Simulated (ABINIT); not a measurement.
# Beyond one shot: AlP (F-43m), part 2 of 2

Aim: iterate the self-energy on AlP (F-43m) and follow the gap from cycle to cycle.

ABINIT 10.8.3; PBE and many-body steps on it, plane waves. Known limits of the many-body steps: not at the basis limit; coarse k mesh.

So far. Step 4 (G0W0): The gap on the mesh goes from 1.56 eV to 2.26 eV, a correction of +0.70 eV. Step 5 (QSGW, cycle 1): Against G0W0 in ABINIT (4×4×4 mesh, 69 bands, screening to 108.8 eV, Godby-Needs plasmon pole), the gap moves by +0.207 eV.

The database entry behind the starting cell differs from later determinations by our own check (0.1 to 0.3 % short, probably kX units), so it need not match the best structure at ambient conditions.

## 6. Screening, 4×4×4 mesh, 69 bands, screening to 108.8 eV

This step: RPA screening on PBE, plane waves, norm-conserving pseudopotentials.

run.abi

```
acell 3*1.0 Angstrom
rprim 
  -0.000000000000 2.725500000000 2.725500000000
  2.725500000000 -0.000000000000 2.725500000000
  2.725500000000 2.725500000000 -0.000000000000
ntypat 2
znucl 13 15
natom 2
typat 1 2
xred 
  0.000000000000 0.000000000000 0.000000000000
  0.250000000000 0.250000000000 0.250000000000
pp_dirpath "pseudos"
pseudos "Al.upf, P.upf"
ecut 18
ngkpt 4 4 4
nshiftk 1
shiftk 0 0 0
kptopt 1
chksymbreak 0
istwfk *1
occopt 1
irdwfk 1
optdriver 3
nband 69
ecuteps 4
inclvkb 2
awtr 1
symchi 1
gwcalctyp 28
mbpt_sciss 1.156 eV
nqptdm 1
qptdm 
  0 0 0
indata_prefix "in"
outdata_prefix "out"
tmpdata_prefix "tmp"
```

Started as:

```
$ OMP_NUM_THREADS=1 mpirun -n 4 abinit run.abi > log
```

Log:

```text
.Version 10.8.3 of ABINIT. v10.8.2 released Aug 2026.

 Symmetries : space group F-4 3 m (#216); Bravais cF (face-center cubic)
[... echo of the input left out ...]
== DATASET  1 ==================================================================
-   mpi_nproc: 4, omp_nthreads: 1 (-1 if OMP is not activated)

--- !DatasetInfo
iteration_state: {dtset: 1, }
dimensions: {natom: 2, nkpt: 8, mband: 69, nsppol: 1, nspinor: 1, nspden: 1, mpw: 1008, }
cutoff_energies: {ecut:  18.0, pawecutdg:  -1.0, }
electrons: {nelect:   8.00000000E+00, charge:   0.00000000E+00, occopt:   1.00000000E+00, tsmear:   1.00000000E-02, }

 SCREENING: Calculation of the susceptibility and dielectric matrices

 Based on a program developped by R.W. Godby, V. Olevano, G. Onida, and L. Reining.
 Incorporated in ABINIT by V. Olevano, G.-M. Rignanese, and M. Torrent.
.Using double precision arithmetic ; gwpc =  8

[... cell and pseudopotentials left out ...]
--------------------------------------------------------------------------------

 ==== K-mesh for the wavefunctions ====
 Number of points in the irreducible wedge :     8
[... list of points left out ...]
 Together with 24 symmetry operations and time-reversal symmetry
 yields    64 points in the full Brillouin Zone.

 ==== Q-mesh for the screening function ====
 Number of points in the irreducible wedge :     8
[... list of points left out ...]
 Together with 24 symmetry operations and time-reversal symmetry
 yields    64 points in the full Brillouin Zone.

 setmesh: FFT mesh size selected  =    24x   24x   24
          total number of points  =        13824

 vcoul_init : cutoff-mode = AUXILIARY_FUNCTION
 q-points for optical limit:   1
     1)      0.000010    0.000020    0.000030

 Dielectric matrix will be calculated only for some
 selected q points provided by the user through the input variables
 nqptdm and qptdm

- screening: taking advantage of time-reversal symmetry
- Maximum band index for partially occupied states nbvw = 4
- Remaining bands to be divided among processors   nbcw = 65
- Number of bands treated by each node ~16

 rdqps: reading QP wavefunctions of the previous step
        looking for file in_QPS
 file not found, 1st iteration initialized with KS eigenelements

 screening : performing a first self-consistency
 update of the energies in W by a scissor operator
 applying a scissor operator of [eV] :   1.156

 Number of electrons calculated from density =    8.0000; Expected =    8.0000
 average of density, n =  0.029277
 r_s =    2.0128
 omega_plasma =   16.5051 [eV]

 calculating chi0 at frequencies [eV] :
  1    0.000000E+00    0.000000E+00
  2    0.000000E+00    1.650509E+01

--------------------------------------------------------------------------------
  q-point number  1        q = ( 0.000000, 0.000000, 0.000000) [r.l.u.]
--------------------------------------------------------------------------------
[... chi0 elements left out ...]
 For q-point:  0.000010 0.000020 0.000030
  dielectric constant =   8.8038
  dielectric constant without local fields =   9.8753

  Average fulfillment of the sum rule on Im[epsilon] for q-point    1 :     86.67  [%]
[... wings left out ...]
== END DATASET(S) ==============================================================
================================================================================

 -outvars: echo values of variables after computation  --------
           etotal      0.0000000000E+00
            nband          69
             nkpt           8
          spgroup         216
 [... the other variables as echoed above ...]

 Calculation completed.
```

It took 2 s on 4 MPI ranks of Arm Neoverse V2, shared host; peak memory 0.11 GiB.

Numbers from this step:

```
ε∞ with local fields, on this mesh, along the program's q direction : 8.804
the same without local fields                                       : 9.875
plasma frequency                                                    : 16.51 eV
plane waves in the screening matrix                                 : 113
```

This screening uses the functional's bands under a rigid shift, the mean opening of the cycle before.

## 7. Screening, 4×4×4 mesh, 69 bands, screening to 108.8 eV

This step: RPA screening on PBE from quasiparticle energies and orbitals, plane waves, norm-conserving pseudopotentials.

run.abi, as its differences from that of step 6:

```diff
@@ -29,7 +29,13 @@
 symchi 1
+irdqps 1
 gwcalctyp 28
-mbpt_sciss 1.156 eV
-nqptdm 1
+nqptdm 7
 qptdm 
-  0 0 0
+  0.2500000000 0.0000000000 0.0000000000
+  0.5000000000 0.0000000000 0.0000000000
+  0.2500000000 0.2500000000 0.0000000000
+  0.5000000000 0.2500000000 0.0000000000
+  -0.2500000000 0.2500000000 0.0000000000
+  0.5000000000 0.5000000000 0.0000000000
+  -0.2500000000 0.5000000000 0.2500000000
 indata_prefix "in"
```

mrgscr.stdin

```
2
merged
q0_SCR
out_SCR
1
```

Started as:

```
$ OMP_NUM_THREADS=1 mpirun -n 4 abinit run.abi > log; mrgscr < mrgscr.stdin
```

Log:

```text
.Version 10.8.3 of ABINIT. v10.8.2 released Aug 2026.

 Symmetries : space group F-4 3 m (#216); Bravais cF (face-center cubic)
[... echo of the input left out ...]
== DATASET  1 ==================================================================
-   mpi_nproc: 4, omp_nthreads: 1 (-1 if OMP is not activated)

--- !DatasetInfo
iteration_state: {dtset: 1, }
dimensions: {natom: 2, nkpt: 8, mband: 69, nsppol: 1, nspinor: 1, nspden: 1, mpw: 1008, }
cutoff_energies: {ecut:  18.0, pawecutdg:  -1.0, }
[...]
q-point number  1        q = ( 0.250000, 0.000000, 0.000000) [r.l.u.]
--------------------------------------------------------------------------------
[... chi0 elements left out ...]
  Average fulfillment of the sum rule on Im[epsilon] for q-point    2 :     99.24  [%]

--------------------------------------------------------------------------------
  q-point number  2        q = ( 0.500000, 0.000000, 0.000000) [r.l.u.]
--------------------------------------------------------------------------------
[... chi0 elements left out ...]
  Average fulfillment of the sum rule on Im[epsilon] for q-point    3 :     93.15  [%]

 [... 5 further q-points ...]
```

Wall time 4.1 s (4 MPI ranks); peak memory 0.39 GiB; 16 s of CPU time.

Numbers from this step:

```
plasma frequency                    : 16.51 eV
plane waves in the screening matrix : 113
```

This screening reads the quasiparticle levels of the cycle before.

## 8. QSGW, cycle 2

The corrected levels of the last cycle go back in.

This step: QSGW on PBE, plane waves, norm-conserving pseudopotentials.

run.abi, as its differences from that of step 7:

```diff
@@ -23,12 +23,10 @@
 irdwfk 1
-optdriver 3
+optdriver 4
 nband 69
-ecuteps 4
-inclvkb 2
-awtr 1
-symchi 1
-irdqps 1
 gwcalctyp 28
-nqptdm 7
-qptdm 
+ecutsigx 18
+symsigma 0
+nkptgw 8
+kptgw 
+  0.0000000000 0.0000000000 0.0000000000
   0.2500000000 0.0000000000 0.0000000000
@@ -40,2 +38,15 @@
   -0.2500000000 0.5000000000 0.2500000000
+bdgw 
+  1 10
+  1 10
+  1 10
+  1 10
+  1 10
+  1 10
+  1 10
+  1 10
+ecuteps 4
+irdscr 1
+ppmodel 1
+irdqps 1
 indata_prefix "in"
```

Started as:

```
$ OMP_NUM_THREADS=1 mpirun -n 4 abinit run.abi > log
```

Log:

```text
.Version 10.8.3 of ABINIT. v10.8.2 released Aug 2026.

 Symmetries : space group F-4 3 m (#216); Bravais cF (face-center cubic)
[... echo of the input left out ...]
== DATASET  1 ==================================================================
-   mpi_nproc: 4, omp_nthreads: 1 (-1 if OMP is not activated)

--- !DatasetInfo
iteration_state: {dtset: 1, }
dimensions: {natom: 2, nkpt: 8, mband: 69, nsppol: 1, nspinor: 1, nspden: 1, mpw: 1008, }
cutoff_energies: {ecut:  18.0, pawecutdg:  -1.0, }
[...]
.  kptgw no:  3; Maximum DeltaE = (  -0.706   0.022) for band index:  1
[...]
.  kptgw no:  7; Maximum DeltaE = (  -0.623   0.029) for band index:  1
.  kptgw no:  8; Maximum DeltaE = (  -0.530   0.016) for band index:  1

== END DATASET(S) ==============================================================
================================================================================

 -outvars: echo values of variables after computation  --------
           etotal      0.0000000000E+00
            nband          69
             nkpt           8
          spgroup         216
 [... the other variables as echoed above ...]

 Calculation completed.
```

It took 27 s on 4 MPI ranks; peak memory 0.47 GiB.

This step gave:

```yaml
quasiparticle_gap_on_the_mesh: 2.582 eV
gap_of_the_density_functional_on_the_mesh: 1.564 eV
k_of_the_valence_top: 0, 0, 0
k_of_the_conduction_bottom: 0.5, 0.5, 0
least_direct_quasiparticle_gap_on_the_computed_points: 4.571 eV
```

Against the cycle before, the gap moves by +0.115 eV.

## 9. Screening, 4×4×4 mesh, 69 bands, screening to 108.8 eV

This step: RPA screening on PBE, plane waves, norm-conserving pseudopotentials.

run.abi

```
acell 3*1.0 Angstrom
rprim 
  -0.000000000000 2.725500000000 2.725500000000
  2.725500000000 -0.000000000000 2.725500000000
  2.725500000000 2.725500000000 -0.000000000000
ntypat 2
znucl 13 15
natom 2
typat 1 2
xred 
  0.000000000000 0.000000000000 0.000000000000
  0.250000000000 0.250000000000 0.250000000000
pp_dirpath "pseudos"
pseudos "Al.upf, P.upf"
ecut 18
ngkpt 4 4 4
nshiftk 1
shiftk 0 0 0
kptopt 1
chksymbreak 0
istwfk *1
occopt 1
irdwfk 1
optdriver 3
nband 69
ecuteps 4
inclvkb 2
awtr 1
symchi 1
gwcalctyp 28
mbpt_sciss 1.267 eV
nqptdm 1
qptdm 
  0 0 0
indata_prefix "in"
outdata_prefix "out"
tmpdata_prefix "tmp"
```

Log:

```text
.Version 10.8.3 of ABINIT. v10.8.2 released Aug 2026.

 Symmetries : space group F-4 3 m (#216); Bravais cF (face-center cubic)
[... echo of the input left out ...]
== DATASET  1 ==================================================================
-   mpi_nproc: 4, omp_nthreads: 1 (-1 if OMP is not activated)

--- !DatasetInfo
iteration_state: {dtset: 1, }
dimensions: {natom: 2, nkpt: 8, mband: 69, nsppol: 1, nspinor: 1, nspden: 1, mpw: 1008, }
cutoff_energies: {ecut:  18.0, pawecutdg:  -1.0, }
[...]
[... chi0 elements left out ...]
 For q-point:  0.000010 0.000020 0.000030
  dielectric constant =   8.6620
  dielectric constant without local fields =   9.7041

  Average fulfillment of the sum rule on Im[epsilon] for q-point    1 :     87.04  [%]
[... wings left out ...]
== END DATASET(S) ==============================================================
================================================================================

 -outvars: echo values of variables after computation  --------
           etotal      0.0000000000E+00
            nband          69
             nkpt           8
          spgroup         216
 [... the other variables as echoed above ...]

 Calculation completed.
```

It took 2 s on 4 MPI ranks; peak memory 0.11 GiB; 7.6 s of CPU time.

Numbers from this step:

```yaml
eps_infinity_with_local_fields_on_this_mesh_along_the_program_s_q_direction: 8.662
the_same_without_local_fields: 9.704
plasma_frequency: 16.51 eV
plane_waves_in_the_screening_matrix: 113
```

This screening uses the functional's bands under a rigid shift, the mean opening of the cycle before.

## 10. Screening, 4×4×4 mesh, 69 bands, screening to 108.8 eV

This step: RPA screening on PBE from quasiparticle energies and orbitals, plane waves, norm-conserving pseudopotentials.

run.abi, as its differences from that of step 9:

```diff
@@ -29,7 +29,13 @@
 symchi 1
+irdqps 1
 gwcalctyp 28
-mbpt_sciss 1.267 eV
-nqptdm 1
+nqptdm 7
 qptdm 
-  0 0 0
+  0.2500000000 0.0000000000 0.0000000000
+  0.5000000000 0.0000000000 0.0000000000
+  0.2500000000 0.2500000000 0.0000000000
+  0.5000000000 0.2500000000 0.0000000000
+  -0.2500000000 0.2500000000 0.0000000000
+  0.5000000000 0.5000000000 0.0000000000
+  -0.2500000000 0.5000000000 0.2500000000
 indata_prefix "in"
```

mrgscr.stdin is that of step 7.

Started as:

```
$ OMP_NUM_THREADS=1 mpirun -n 4 abinit run.abi > log; mrgscr < mrgscr.stdin
```

Log:

```text
.Version 10.8.3 of ABINIT. v10.8.2 released Aug 2026.

 Symmetries : space group F-4 3 m (#216); Bravais cF (face-center cubic)
[... echo of the input left out ...]
== DATASET  1 ==================================================================
-   mpi_nproc: 4, omp_nthreads: 1 (-1 if OMP is not activated)

--- !DatasetInfo
iteration_state: {dtset: 1, }
dimensions: {natom: 2, nkpt: 8, mband: 69, nsppol: 1, nspinor: 1, nspden: 1, mpw: 1008, }
cutoff_energies: {ecut:  18.0, pawecutdg:  -1.0, }
[...]
q-point number  1        q = ( 0.250000, 0.000000, 0.000000) [r.l.u.]
--------------------------------------------------------------------------------
[... chi0 elements left out ...]
  Average fulfillment of the sum rule on Im[epsilon] for q-point    2 :    100.07  [%]

--------------------------------------------------------------------------------
  q-point number  2        q = ( 0.500000, 0.000000, 0.000000) [r.l.u.]
--------------------------------------------------------------------------------
[... chi0 elements left out ...]
  Average fulfillment of the sum rule on Im[epsilon] for q-point    3 :     93.99  [%]

 [... 5 further q-points ...]
```

Wall time 4 s (4 MPI ranks); peak memory 0.39 GiB; 16 s of CPU time.

Numbers from this step:

| Quantity | Value |
| --- | --- |
| plasma frequency | 16.51 eV |
| plane waves in the screening matrix | 113 |

This screening reads the quasiparticle levels of the cycle before.

## 11. QSGW, cycle 3

This step: QSGW on PBE, plane waves, norm-conserving pseudopotentials.

run.abi, as its differences from that of step 10:

```diff
@@ -23,12 +23,10 @@
 irdwfk 1
-optdriver 3
+optdriver 4
 nband 69
-ecuteps 4
-inclvkb 2
-awtr 1
-symchi 1
-irdqps 1
 gwcalctyp 28
-nqptdm 7
-qptdm 
+ecutsigx 18
+symsigma 0
+nkptgw 8
+kptgw 
+  0.0000000000 0.0000000000 0.0000000000
   0.2500000000 0.0000000000 0.0000000000
@@ -40,2 +38,15 @@
   -0.2500000000 0.5000000000 0.2500000000
+bdgw 
+  1 10
+  1 10
+  1 10
+  1 10
+  1 10
+  1 10
+  1 10
+  1 10
+ecuteps 4
+irdscr 1
+ppmodel 1
+irdqps 1
 indata_prefix "in"
```

Started as:

```
$ OMP_NUM_THREADS=1 mpirun -n 4 abinit run.abi > log
```

Log:

```text
.Version 10.8.3 of ABINIT. v10.8.2 released Aug 2026.

 Symmetries : space group F-4 3 m (#216); Bravais cF (face-center cubic)
[... echo of the input left out ...]
== DATASET  1 ==================================================================
-   mpi_nproc: 4, omp_nthreads: 1 (-1 if OMP is not activated)

--- !DatasetInfo
iteration_state: {dtset: 1, }
dimensions: {natom: 2, nkpt: 8, mband: 69, nsppol: 1, nspinor: 1, nspden: 1, mpw: 1008, }
cutoff_energies: {ecut:  18.0, pawecutdg:  -1.0, }
[...]
.  kptgw no:  3; Maximum DeltaE = (  -0.151   0.002) for band index:  8
[...]
.  kptgw no:  7; Maximum DeltaE = (   0.071   0.125) for band index:  1
.  kptgw no:  8; Maximum DeltaE = (   0.049  -0.165) for band index:  9

== END DATASET(S) ==============================================================
================================================================================

 -outvars: echo values of variables after computation  --------
           etotal      0.0000000000E+00
            nband          69
             nkpt           8
          spgroup         216
 [... the other variables as echoed above ...]

 Calculation completed.
```

Run time: 28 s. Hardware: 4 MPI ranks; peak memory 0.47 GiB; 1.8 min of CPU time.

This step gave:

| Property | Result |
| --- | --- |
| quasiparticle gap on the mesh | 2.584 eV |
| gap of the density functional on the mesh | 1.564 eV |
| k of the valence top | 0, 0, 0 |
| k of the conduction bottom | 0.5, 0.5, 0 |
| least direct quasiparticle gap on the computed points | 4.606 eV |

Against the cycle before, the gap moves by +0.002 eV.

## 12. Side by side

Times are wall times on 4 MPI ranks of Arm Neoverse V2, shared host, good to a factor of about two. A run's time includes the screening step that it read.

```csv
run,mesh,bands,screening cutoff (eV),DFT gap (eV),gap on the mesh (eV),direct (eV),ε∞ used,time
G0W0,4×4×4,69,108.8,1.564,2.260,4.202,10.70,7.2 s
"QSGW, cycle 1",4×4×4,69,108.8,1.564,2.467,4.466,10.70,32 s
"QSGW, cycle 2",4×4×4,69,108.8,1.564,2.582,4.571,8.80,34 s
"QSGW, cycle 3",4×4×4,69,108.8,1.564,2.584,4.606,8.66,34 s
```

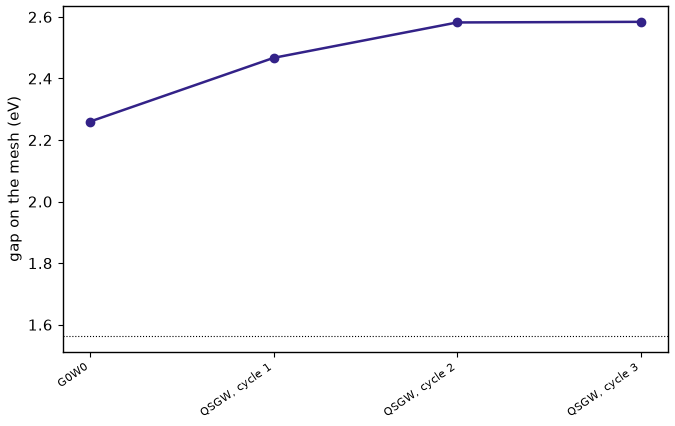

The gap through the cycles; the dotted line is the starting gap.

## 13. Results

- G0W0: 2.260 eV
- QSGW, cycle 1: 2.467 eV
- QSGW, cycle 2: 2.582 eV
- QSGW, cycle 3: 2.584 eV
- known limits: not at the basis limit; coarse k mesh

**Reading.** Only the bands that the input lists are updated; the others, empty or deep, keep the functional's energies or take a rigid shift. QSGW ends at 2.58 eV, +0.32 eV from G0W0, after 3 cycles that took 94 s beside the first screening; the last moved the gap by 0.002 eV. Bands and cutoff are finite, so the gap is not at the basis limit. The miss can reach some tenths of an eV and take either sign; the mesh is an error of its own. The 4×4×4 mesh is coarse for this cell, which bears on the long-range parts of exchange and screening. In the updated screening the q = 0 part is built from Kohn-Sham bands under a rigid shift, the other q from the quasiparticle levels.

[Paths, hosts, dates, memory and timing lines, banners, echoed tables and standing remarks are left out of the program output.]

[Logs are printed without paths, hosts, clocks, repeated set-up lines and the standing remarks that a program may print on its own settings, such as how far it seeks lower states.]

[Runs of the session that timed out or met a known fault of the program may be left out.]

[Hosts, paths, dates, database ids (printed as entryN), source tags and the programs' standing remarks are cut or masked in the printed files.]

[G0W0 gaps are taken among the corrected bands and points alone; a level outside them can change the order at an edge.]

[Where the unnamed code stands beside ABINIT at settings called matched, ABINIT's density can come from a denser mesh and the files from another edition; pairs whose starting gaps differed by over 0.03 eV were left out, so agreement reads better than it is.]
